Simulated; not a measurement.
# Cu3Te: the cost of one run

Computed with an electronic-structure code, driven from Python. Level of theory: DFT PBE, plane waves, norm-conserving potentials.

## 1. The structure

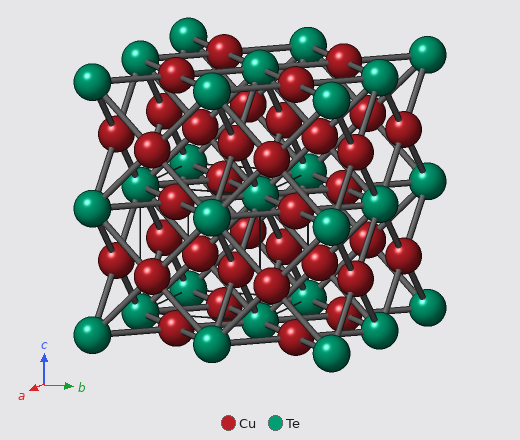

The starting structure, viewed slightly off an axis; copper red, tellurium teal. 2×2×2 cells are drawn. Atoms on cell faces are repeated.

The script holds or builds the structure itself.

## 2. Script

run_eos.py reads:

```python
"""Energy against volume for Cu3Te, with a fit."""

import dft as az
from ase.eos import EquationOfState
from ase.units import GPa
import numpy as np

vectors0 = np.array([
    [3.946662, 0.0, 0.0],
    [0.0, 3.946662, 0.0],
    [0.0, 0.0, 3.946662],
])
sites = [
    ("Cu", [0.0, 0.5, 0.5]),
    ("Cu", [0.5, 0.0, 0.5]),
    ("Cu", [0.5, 0.5, 0.0]),
    ("Te", [0.0, 0.0, 0.0]),
]


def build(cell):
    crystal = az.Crystal(lattice=az.Lattice.of(cell))
    for symbol, position in sites:
        crystal = crystal.atom(symbol, position)
    return crystal

# uniform scaling of the cell
volumes, energies, pressures = [], [], []
for scale in np.linspace(0.94, 1.06, 7):
    cell = vectors0 * scale ** (1 / 3)
    calc = build(cell).calculation()
    calc = calc.functional(az.Functional.PBE)
    calc = calc.pseudopotentials("nc")
    calc = calc.occupations("fermi_dirac", width=200 * az.meV)
    calc = calc.mixing("broyden").initial_density(normalization="atom")
    calc = calc.scf(extra_bands=4)
    calc = calc.kpoints(6, 6, 6)
    calc = calc.stress()
    data = calc.run(threads=1, backend="cpu").report
    volumes.append(abs(np.linalg.det(cell)) / len(sites))
    energies.append(data["free_energy_ev"] / len(sites))
    pressures.append(np.trace(data["stress_gpa"]) / 3)
    print(f"V = {volumes[-1]:8.4f} A^3/atom  F = {energies[-1]:.5f} eV/atom  P = {pressures[-1]:8.3f} GPa")

eos = EquationOfState(volumes, energies, eos="birchmurnaghan")
v0, e0, bulk = eos.fit()
print(f"V0 = {v0:.4f} A^3/atom, E0 = {e0:.5f} eV/atom, B = {bulk / GPa:.1f} GPa")
eos.plot("eos.png")
```

## 3. The calls as engine input

The package turns the script's settings into the engine's input (first run):

```yaml
crystal:
  lattice:
    - [3.8660952709955754, 0.0, 0.0]
    - [0.0, 3.8660952709955754, 0.0]
    - [0.0, 0.0, 3.8660952709955754]
  atoms:
    - { symbol: Cu, position: [0.0, 0.5, 0.5] }
    - { symbol: Cu, position: [0.5, 0.0, 0.5] }
    - { symbol: Cu, position: [0.5, 0.5, 0.0] }
    - { symbol: Te, position: [0.0, 0.0, 0.0] }
kpoints:
  mp_grid:
    grid: [6, 6, 6]
hamiltonian:
  xc: pbe
  pseudopotentials:
    kind: nc
scf:
  n_extra_bands: 4
  mixing:
    algorithm: broyden
  occupations:
    method: fermi_dirac
    width: 0.2
  initial_density:
    normalization: atom
output:
  stress: true
```

## 4. Launch

Command:

```
$ python run_eos.py
```

What time and memory should one allow on 1 thread of Arm Neoverse V1, shared host?

About 2.2 min, with a peak of 0.52 GiB.
